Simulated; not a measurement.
# Geometry relaxation, with input and output: MoS2 (part 1 of 2)

The run: geometry relaxation of MoS2 (slab, 6 atoms in the cell). Method and program: DFT PBE+D3(BJ), scalar-relativistic, plane waves, PAW, PAW set soft_1, no spin polarisation.

The structure derives from an entry of the Crystallography Open Database. The input holds or restrains some coordinates. Forces given for the steps count only the free coordinates.

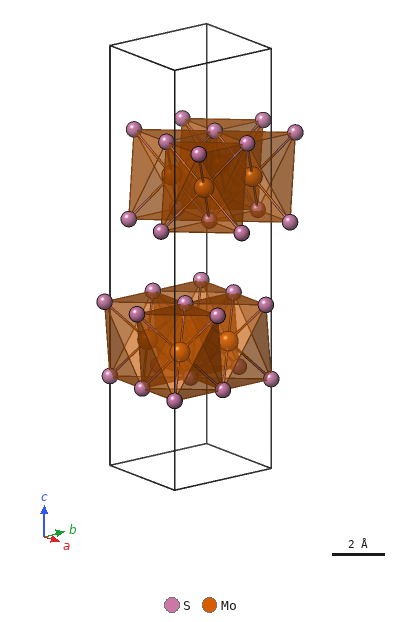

Fig. 1: The structure as given in the input (polyhedral view of the 2 × 2 repeat of the cell, with the vacuum cut short, seen slightly off an axis; polyhedra are completed across the faces of the cell). An atom can appear more than once, as a periodic image.

### Input file
```yaml
crystal:
  lattice:
    - [3.134659261, 0.0, 0.0]
    - [-1.5673296305, 2.7146945522, 0.0]
    - [0.0, 0.0, 23.9375766573]
  atoms:
    - { symbol: S, position: [0.0, 0.0, 0.1879889541] }
    - { symbol: Mo, position: [0.6666666667, 0.3333333333, 0.2551497121] }
    - { symbol: S, position: [0.3333333333, 0.6666666667, 0.3220938512] }
    - { symbol: S, position: [0.3333333333, 1.1666666667, 0.4485345093] }
    - { symbol: Mo, position: [-0.3333333333, 0.8333333333, 0.5154807022] }
    - { symbol: S, position: [0.0, 0.5, 0.582640098] }
basis:
  ecutwfc: 420
kpoints:
  mp_grid: { grid: [12, 12, 1] }
hamiltonian:
  xc: pbe
  pseudopotentials: { kind: paw, paw: { folder: soft_1 } }
  dispersion: d3bj
scf:
  occupations: { method: gaussian, width: 0.1 }
output:
  forces: true
  eigenvalues: true
relax:
  adjacent_minimum: "off"
  f_tol: 0.003
  max_steps: 20
  constraints: [{ site: 0 }, { sites: [1, 2, 3, 4, 5], fix: xy }]
efield:
  axis: 3
  dipole_correction: true
  ramp_width: 0.04
```

Machine: 2 threads of Intel Xeon (Granite Rapids), 32 GiB of memory available, shared host.

Command:
```bash
dft run input.yaml --threads 2 --pin off --max-ram 6144MiB --backend cpu --events-out ev --progress --plain --runs-dir out
```

### The program's output
```
Engine: dft, x86_64-unknown-linux-gnu
Pseudopotentials: kind: paw
Pseudopotential: S, paw, valence charge 6, recommended cutoff 420 eV (normal), [file]
Pseudopotential: Mo, paw, valence charge 14, recommended cutoff 420 eV (normal), [file]
Functional definition: PBE
  parameter kappa = 0.804
  parameter beta = 0.06672455060314922
  exchange = pbe_x(kappa = kappa, mu = beta*pi^2/3)
  correlation = pbe_c(beta = beta)
Crystal: 6 atoms, lattice volume = 203.700 Å³
Basis set: ecut = 420 eV, 3957 PW (Γ), exchange–correlation on 48×48×324 points (8 copies of the dense FFT grid, shifted against one another)
Bands: 32, of which v1, the nominal top of the filled ones, is band 26 counted from 1 (25 counted from 0)
Symmetry: 2 space group operations
k-points: 43 of 144 (time reversal used)
Non-local potential: S, projectors of the file, l = 0: 2, l = 1: 2, l = 2: 1
Non-local potential: Mo, projectors of the file, l = 0: 3, l = 1: 2, l = 2: 2, l = 3: 1
PAW form: soft (Blöchl's): semilocal exchange-correlation on the pseudo side does not see the compensation charge
PAW one-centre angular grid: S, 110 points (default); XC on 64 Gauss nodes
PAW one-centre angular grid: Mo, 590 points (default); XC on 64 Gauss nodes
Initial density: superposition of atomic densities (neutral atoms: chi_scale 0, normalization atom)
Initial wavefunctions: pseudopotential atomic-orbital guess
Functional: x = pbe(κ = 0.804, μ = 0.2195149727645171), c = pbe(β = 0.06672455060314922)
SCF iter   1: F=—  HF=-13529.244777 eV  |F-HF|=—  |Δ(HF+E_count)|=         —  Δρ=6.56e-2  dr2=1.49e1  ethr=3.10e-3  p=0.000 e·Å  D=7.20e-7 V/Å  ΔV_dip=-0.00 eV  dr2_dipole=7.11e-7  V_vac-E_F(+/−)=5.44/5.44 eV  ⟨swp⟩=9.9  Hψ=8292  notcnv=0
efield: sawtooth ramp at fractional position 0.8653 (placed from the atoms, in the widest stretch of the axis that holds none; the zero of the levels goes with the place), width 0.0400; the density the first Hamiltonian is built on has a dipole p = 0.000 e·Å; the dipole correction subtracts the counter field D = 7.20e-7 V/Å, which shifts the + side's vacuum level by -0.00 eV against the − side's; the planar-averaged density in the ramp window peaks in size at 1.2e-6 e/Å³
preconditioner: auto → LDOS  [metal: Δε(μ)=0.067 eV  Ē_g=8.310 eV  σ=0.100 eV  W_gap=0.36  n_scr=16 (ndim 8)  ℏωp=15.6 eV  f_vac=0.462  D(μ)=3.06/eV (n_scr^D=12)  β→1.0]
SCF iter   2: F=—  HF=-13527.050479 eV  |F-HF|=—  |Δ(HF+E_count)|=    2.19e0  Δρ=4.05e-2  dr2=3.68e0  ethr=3.10e-3  p=0.001 e·Å  D=1.01e-3 V/Å  ΔV_dip=-0.02 eV  dr2_dipole=3.17e-4  V_vac-E_F(+/−)=4.71/4.74 eV  ⟨swp⟩=3.6  Hψ=3903  notcnv=0  defer=49
SCF iter   3: F=—  HF=-13526.265085 eV  |F-HF|=—  |Δ(HF+E_count)|=   7.85e-1  Δρ=8.65e-3  dr2=2.03e-1  ethr=3.10e-3  p=0.000 e·Å  D=1.72e-4 V/Å  ΔV_dip=-0.00 eV  dr2_dipole=4.87e-5  V_vac-E_F(+/−)=5.22/5.22 eV  ⟨swp⟩=3.0  Hψ=3245  notcnv=0  defer=44
SCF iter   4: F=—  HF=-13526.210314 eV  |F-HF|=—  |Δ(HF+E_count)|=   5.48e-2  Δρ=1.29e-3  dr2=3.24e-3  ethr=3.89e-4  p=-0.000 e·Å  D=-9.12e-5 V/Å  ΔV_dip=0.00 eV  dr2_dipole=1.37e-9  V_vac-E_F(+/−)=5.12/5.12 eV  ⟨swp⟩=2.9  Hψ=3224  notcnv=0  defer=44
SCF iter   5: F=—  HF=-13526.211161 eV  |F-HF|=—  |Δ(HF+E_count)|=   8.47e-4  Δρ=2.62e-4  dr2=1.70e-4  ethr=6.23e-6  p=0.000 e·Å  D=9.85e-5 V/Å  ΔV_dip=-0.00 eV  dr2_dipole=1.33e-6  V_vac-E_F(+/−)=5.10/5.11 eV  ⟨swp⟩=2.2  Hψ=2164  notcnv=0  defer=44
SCF iter   6: F=—  HF=-13526.211166 eV  |F-HF|=—  |Δ(HF+E_count)|=   5.43e-6  Δρ=6.84e-5  dr2=7.51e-6  ethr=3.26e-7  p=-0.000 e·Å  D=-3.11e-5 V/Å  ΔV_dip=0.00 eV  dr2_dipole=2.87e-8  V_vac-E_F(+/−)=5.10/5.10 eV  ⟨swp⟩=2.8  Hψ=2639  notcnv=0  defer=44
SCF iter   7: F=—  HF=-13526.211171 eV  |F-HF|=—  |Δ(HF+E_count)|=   4.43e-6  Δρ=2.08e-5  dr2=9.85e-7  ethr=1.44e-8  p=0.000 e·Å  D=1.07e-5 V/Å  ΔV_dip=-0.00 eV  dr2_dipole=2.90e-9  V_vac-E_F(+/−)=5.10/5.10 eV  ⟨swp⟩=2.3  Hψ=2631  notcnv=0  defer=44
SCF iter   8: F=-13526.211171 eV  HF=-13526.211171 eV  |F-HF|=1.72e-8  |Δ(HF+E_count)|=   2.66e-7  Δρ=4.64e-6  dr2=4.71e-8  ethr=4.33e-10  p=-0.000 e·Å  D=-6.49e-7 V/Å  ΔV_dip=0.00 eV  dr2_dipole=6.90e-13  V_vac-E_F(+/−)=5.10/5.10 eV  ⟨swp⟩=12.8  Hψ=7957  notcnv=0
SCF 1 converged in 8 iterations: F = -13526.211171 eV  dr2 = 4.71e-8
  greatest PAW one-centre occupation: 0.999 electrons in one spin orbital (limit 2), on the Mo atom at site 1 (counted from 0), in its partial waves of l = 0
relax step   1: F+E_penalty+E_count = -13526.21117088 eV  Δ(F+E_penalty+E_count) = +0.000e0 eV  max|allowed force component| = 9.005e-2 eV/Å  Δτ_max = 0.0000 Å  (8 SCF iters, dr2 threshold 2.25e-7 eV, accepted)
Initial density: handed on by an earlier stage of this run
Initial wavefunctions: those handed on with the density
iter 1 solved again at ethr=5.24e-4 eV; its pass at ethr=3.10e-3 eV (dr2=2.73e-1 eV) is discarded
SCF iter   1: F=—  HF=-13526.277236 eV  |F-HF|=—  |Δ(HF+E_count)|=         —  Δρ=1.19e-2  dr2=2.72e-1  ethr=5.24e-4  p=-0.000 e·Å  D=-2.66e-6 V/Å  ΔV_dip=0.00 eV  dr2_dipole=2.28e-2  V_vac-E_F(+/−)=5.10/5.10 eV  ⟨swp⟩=1.1  Hψ=6830  notcnv=0  defer=41
efield: sawtooth ramp at fractional position 0.8653 (handed on by an earlier solve), width 0.0400; the density the first Hamiltonian is built on has a dipole p = -0.000 e·Å; the dipole correction subtracts the counter field D = -2.66e-6 V/Å, which shifts the + side's vacuum level by +0.00 eV against the − side's; the planar-averaged density in the ramp window peaks in size at 1.5e-6 e/Å³
preconditioner: auto → LDOS  [metal: Δε(μ)=0.037 eV  Ē_g=7.420 eV  σ=0.100 eV  W_gap=0.20  n_scr=16 (ndim 8)  ℏωp=15.6 eV  f_vac=0.478  D(μ)=2.60/eV (n_scr^D=10)  β→1.0]
SCF iter   2: F=—  HF=-13526.253562 eV  |F-HF|=—  |Δ(HF+E_count)|=   2.37e-2  Δρ=5.22e-3  dr2=1.04e-1  ethr=5.24e-4  p=0.001 e·Å  D=1.04e-3 V/Å  ΔV_dip=-0.02 eV  dr2_dipole=1.66e-3  V_vac-E_F(+/−)=5.10/5.12 eV  ⟨swp⟩=3.0  Hψ=2732  notcnv=0  defer=41
SCF iter   3: F=—  HF=-13526.224168 eV  |F-HF|=—  |Δ(HF+E_count)|=   2.94e-2  Δρ=1.72e-3  dr2=9.28e-3  ethr=1.99e-4  p=-0.001 e·Å  D=-1.07e-3 V/Å  ΔV_dip=0.03 eV  dr2_dipole=3.92e-5  V_vac-E_F(+/−)=5.14/5.12 eV  ⟨swp⟩=2.4  Hψ=2605  notcnv=0  defer=42
SCF iter   4: F=—  HF=-13526.220851 eV  |F-HF|=—  |Δ(HF+E_count)|=   3.32e-3  Δρ=2.25e-4  dr2=9.25e-5  ethr=1.78e-5  p=0.000 e·Å  D=1.68e-4 V/Å  ΔV_dip=-0.00 eV  dr2_dipole=9.63e-8  V_vac-E_F(+/−)=5.11/5.12 eV  ⟨swp⟩=2.9  Hψ=2540  notcnv=0  defer=42
SCF iter   5: F=—  HF=-13526.220779 eV  |F-HF|=—  |Δ(HF+E_count)|=   7.27e-5  Δρ=5.34e-5  dr2=9.46e-6  ethr=1.78e-7  p=0.000 e·Å  D=3.13e-5 V/Å  ΔV_dip=-0.00 eV  dr2_dipole=2.13e-7  V_vac-E_F(+/−)=5.12/5.12 eV  ⟨swp⟩=3.0  Hψ=2955  notcnv=0  defer=49
iter 6 did not close the SCF: its close was put off until two iterations running show no level that it waits for move by more than its bar (scf_convergence_deferred on its scf_iter line)
SCF iter   6: F=-13526.220780 eV  HF=-13526.220779 eV  |F-HF|=3.27e-7  |Δ(HF+E_count)|=   8.30e-7  Δρ=1.13e-5  dr2=2.33e-7  ethr=9.75e-10  p=0.000 e·Å  D=1.11e-4 V/Å  ΔV_dip=-0.00 eV  dr2_dipole=9.11e-13  V_vac-E_F(+/−)=5.11/5.12 eV  ⟨swp⟩=10.9  Hψ=8723  notcnv=0
iter 7 did not close the SCF: its close was put off until two iterations running show no level that it waits for move by more than its bar (scf_convergence_deferred on its scf_iter line)
SCF iter   7: F=-13526.220780 eV  HF=-13526.220780 eV  |F-HF|=7.51e-9  |Δ(HF+E_count)|=   3.82e-7  Δρ=3.20e-6  dr2=3.07e-8  ethr=4.48e-10  p=0.000 e·Å  D=1.26e-4 V/Å  ΔV_dip=-0.00 eV  dr2_dipole=6.04e-10  V_vac-E_F(+/−)=5.11/5.12 eV  ⟨swp⟩=3.1  Hψ=5629  notcnv=0
SCF iter   8: F=-13526.220780 eV  HF=-13526.220780 eV  |F-HF|=2.01e-9  |Δ(HF+E_count)|=   2.13e-8  Δρ=7.41e-7  dr2=1.56e-9  ethr=5.90e-11  p=0.000 e·Å  D=1.26e-4 V/Å  ΔV_dip=-0.00 eV  dr2_dipole=2.86e-11  V_vac-E_F(+/−)=5.11/5.12 eV  ⟨swp⟩=2.0  Hψ=4498  notcnv=0
SCF 2 converged in 8 iterations: F = -13526.220780 eV  dr2 = 1.56e-9
  greatest PAW one-centre occupation: 0.999 electrons in one spin orbital (limit 2), on the Mo atom at site 4 (counted from 0), in its partial waves of l = 0
relax step   2: F+E_penalty+E_count = -13526.22077979 eV  Δ(F+E_penalty+E_count) = -9.609e-3 eV  max|allowed force component| = 1.147e-1 eV/Å  Δτ_max = 0.1914 Å  (8 SCF iters, dr2 threshold 5.07e-7 eV, accepted)
SCF iter   1: F=—  HF=-13526.222492 eV  |F-HF|=—  |Δ(HF+E_count)|=         —  Δρ=1.15e-3  dr2=2.33e-3  ethr=4.79e-5  p=0.000 e·Å  D=1.26e-4 V/Å  ΔV_dip=-0.00 eV  dr2_dipole=1.23e-4  V_vac-E_F(+/−)=5.11/5.12 eV  ⟨swp⟩=2.0  Hψ=3033  notcnv=0  defer=49
efield: sawtooth ramp at fractional position 0.8653 (handed on by an earlier solve), width 0.0400; the density the first Hamiltonian is built on has a dipole p = 0.000 e·Å; the dipole correction subtracts the counter field D = 1.26e-4 V/Å, which shifts the + side's vacuum level by -0.00 eV against the − side's; the planar-averaged density in the ramp window peaks in size at 1.3e-6 e/Å³
preconditioner: auto → LDOS  [metal: Δε(μ)=0.034 eV  Ē_g=7.416 eV  σ=0.100 eV  W_gap=0.19  n_scr=16 (ndim 8)  ℏωp=15.6 eV  f_vac=0.478  D(μ)=2.62/eV (n_scr^D=10)  β→1.0]
SCF iter   2: F=—  HF=-13526.222126 eV  |F-HF|=—  |Δ(HF+E_count)|=   3.66e-4  Δρ=4.90e-4  dr2=9.39e-4  ethr=4.48e-6  p=0.000 e·Å  D=2.32e-4 V/Å  ΔV_dip=-0.01 eV  dr2_dipole=1.68e-5  V_vac-E_F(+/−)=5.11/5.11 eV  ⟨swp⟩=3.2  Hψ=3141  notcnv=0  defer=49
SCF iter   3: F=—  HF=-13526.221873 eV  |F-HF|=—  |Δ(HF+E_count)|=   2.52e-4  Δρ=1.52e-4  dr2=7.00e-5  ethr=1.81e-6  p=-0.000 e·Å  D=-2.41e-5 V/Å  ΔV_dip=0.00 eV  dr2_dipole=4.98e-8  V_vac-E_F(+/−)=5.11/5.11 eV  ⟨swp⟩=2.0  Hψ=2365  notcnv=0  defer=49
SCF iter   4: F=—  HF=-13526.221862 eV  |F-HF|=—  |Δ(HF+E_count)|=   1.14e-5  Δρ=1.86e-5  dr2=8.72e-7  ethr=1.58e-9  p=0.000 e·Å  D=6.98e-5 V/Å  ΔV_dip=-0.00 eV  dr2_dipole=3.12e-8  V_vac-E_F(+/−)=5.11/5.11 eV  ⟨swp⟩=11.0  Hψ=9381  notcnv=0
SCF iter   5: F=-13526.221862 eV  HF=-13526.221862 eV  |F-HF|=4.18e-11  |Δ(HF+E_count)|=   5.30e-8  Δρ=3.95e-6  dr2=5.21e-8  ethr=1.58e-9  p=0.000 e·Å  D=3.72e-5 V/Å  ΔV_dip=-0.00 eV  dr2_dipole=4.41e-9  V_vac-E_F(+/−)=5.11/5.11 eV  ⟨swp⟩=5.9  Hψ=6085  notcnv=0
SCF 3 converged in 5 iterations: F = -13526.221862 eV  dr2 = 5.21e-8
relax step   3: F+E_penalty+E_count = -13526.22186184 eV  Δ(F+E_penalty+E_count) = -1.082e-3 eV  max|allowed force component| = 3.609e-2 eV/Å  Δτ_max = 0.0192 Å  (5 SCF iters, dr2 threshold 8.23e-7 eV, accepted)
SCF iter   1: F=—  HF=-13526.222128 eV  |F-HF|=—  |Δ(HF+E_count)|=         —  Δρ=5.76e-4  dr2=5.82e-4  ethr=1.09e-5  p=0.000 e·Å  D=3.73e-5 V/Å  ΔV_dip=-0.00 eV  dr2_dipole=2.75e-5  V_vac-E_F(+/−)=5.11/5.11 eV  ⟨swp⟩=2.1  Hψ=2973  notcnv=0  defer=39
efield: sawtooth ramp at fractional position 0.8653 (handed on by an earlier solve), width 0.0400; the density the first Hamiltonian is built on has a dipole p = 0.000 e·Å; the dipole correction subtracts the counter field D = 3.73e-5 V/Å, which shifts the + side's vacuum level by -0.00 eV against the − side's; the planar-averaged density in the ramp window peaks in size at 1.3e-6 e/Å³
preconditioner: auto → LDOS  [metal: Δε(μ)=0.034 eV  Ē_g=7.423 eV  σ=0.100 eV  W_gap=0.19  n_scr=16 (ndim 8)  ℏωp=15.6 eV  f_vac=0.478  D(μ)=2.62/eV (n_scr^D=10)  β→1.0]
SCF iter   2: F=—  HF=-13526.222036 eV  |F-HF|=—  |Δ(HF+E_count)|=   9.20e-5  Δρ=2.48e-4  dr2=2.45e-4  ethr=1.12e-6  p=0.000 e·Å  D=9.92e-5 V/Å  ΔV_dip=-0.00 eV  dr2_dipole=5.74e-6  V_vac-E_F(+/−)=5.11/5.11 eV  ⟨swp⟩=3.2  Hψ=3133  notcnv=0  defer=40
SCF iter   3: F=—  HF=-13526.221972 eV  |F-HF|=—  |Δ(HF+E_count)|=   6.40e-5  Δρ=7.72e-5  dr2=1.80e-5  ethr=4.72e-7  p=-0.000 e·Å  D=-3.54e-5 V/Å  ΔV_dip=0.00 eV  dr2_dipole=2.17e-9  V_vac-E_F(+/−)=5.11/5.11 eV  ⟨swp⟩=2.0  Hψ=2364  notcnv=0  defer=40
SCF iter   4: F=—  HF=-13526.221996 eV  |F-HF|=—  |Δ(HF+E_count)|=   2.45e-5  Δρ=9.13e-6  dr2=2.05e-7  ethr=3.46e-8  p=0.000 e·Å  D=1.57e-5 V/Å  ΔV_dip=-0.00 eV  dr2_dipole=7.53e-9  V_vac-E_F(+/−)=5.11/5.11 eV  ⟨swp⟩=2.7  Hψ=2664  notcnv=0  defer=40
SCF iter   5: F=-13526.221996 eV  HF=-13526.221996 eV  |F-HF|=3.27e-9  |Δ(HF+E_count)|=   1.10e-8  Δρ=2.16e-6  dr2=1.74e-8  ethr=2.48e-10  p=-0.000 e·Å  D=-2.39e-6 V/Å  ΔV_dip=0.00 eV  dr2_dipole=1.31e-9  V_vac-E_F(+/−)=5.11/5.11 eV  ⟨swp⟩=10.8  Hψ=7466  notcnv=0
SCF 4 converged in 5 iterations: F = -13526.221996 eV  dr2 = 1.74e-8
relax step   4: F+E_penalty+E_count = -13526.22199626 eV  Δ(F+E_penalty+E_count) = -1.344e-4 eV  max|allowed force component| = 1.205e-3 eV/Å  Δτ_max = 0.0093 Å  (5 SCF iters, dr2 threshold 1.29e-7 eV, accepted)
iter 1 solved again at ethr=3.46e-11 eV; its pass at ethr=3.10e-3 eV (dr2=1.80e-8 eV) is discarded
```
